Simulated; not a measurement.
## Electronic structure of PbF₄ in real space

```
Pb F
1.0
     4.27970    0.00000    0.00000
     0.00000    4.27970    0.00000
     0.00000    0.00000    8.52730
Pb F
2 8
Direct
  0.00000 0.00000 0.00000
  0.50000 0.50000 0.50000
  0.00000 0.00000 0.24169
  0.50000 0.50000 0.74169
  0.00000 0.00000 0.75831
  0.50000 0.50000 0.25831
  0.00000 0.50000 0.00000
  0.50000 0.00000 0.50000
  0.50000 0.00000 0.00000
  0.00000 0.50000 0.50000
```

Space group I4/mmm; changed on purpose from its base cell (shift of F2 along [0 0 1], its symmetry partners moved alike: +0.000 A in the relaxed cell; c/a of the conventional cell at fixed volume 1.9925); not relaxed (largest force 1.0 eV/Å).

The calculation used an electronic-structure code, DFT PBE+D3(BJ), scalar-relativistic, plane waves, PAW.

The density is the valence pseudo-density of a PAW calculation; it isn't the true density close to the nuclei.

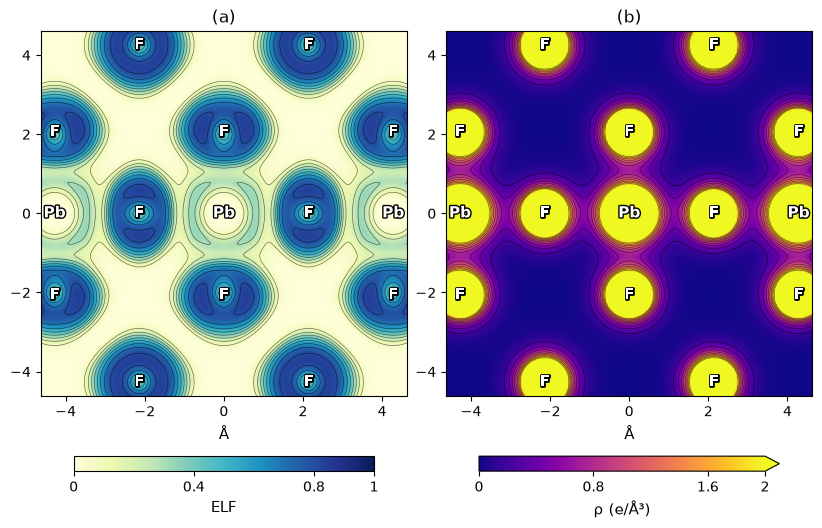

Figure 1. (a) electron localisation function; (b) valence pseudo-density on the (010) plane of the conventional cell.

Question: What does the map show?

Answer: The section cuts through Pb and F sites.
Pb–F (2.06 Å): ρ is about 0.74 e/Å³ halfway; the ELF peaks at about 0.70 in the valence shell of F, 0.6 Å from its nucleus, and drops to about 0.25 between the two atoms (no localised pair shows between them).
Pb–F (2.14 Å): ρ is about 0.59 e/Å³ halfway; the ELF is about 0.20 at the midpoint; no shared electron pair shows on this line.
Between the atoms the lowest density in this plane is 0.006 e/Å³.
The ELF also peaks beside F, away from the bonds: lone-pair regions.

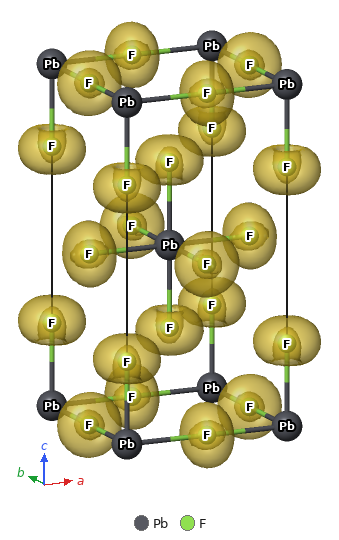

Figure 2. Isosurface of the ELF at 0.75 (yellow), seen at an oblique angle. Core shells and regions of very low density are left out. Sticks mark near contacts.

Question: Describe the localisation domains.

Answer: The surface consists of eight regions wrapped around F (the valence shell of each), counted in one cell of 10 atoms. Regions shared between cells count once.

Question: Does the calculation make it a metal, or give it a gap?

Answer: It is gapped, with a Kohn–Sham gap of 1.4 eV on the k-point mesh, an upper bound to the gap of this method.

Time and hardware: the PBE+D3(BJ) single point behind this (5 atoms in its input) took 21 s of wall time on one thread of Arm Neoverse V1, with a peak memory of 0.49 GiB. Command: `dft run input.yaml --threads 1 --pin off --max-ram 2048MiB --backend cpu --events-out ev --progress --plain --runs-dir out`. The host was shared with other jobs. The program was a development build.
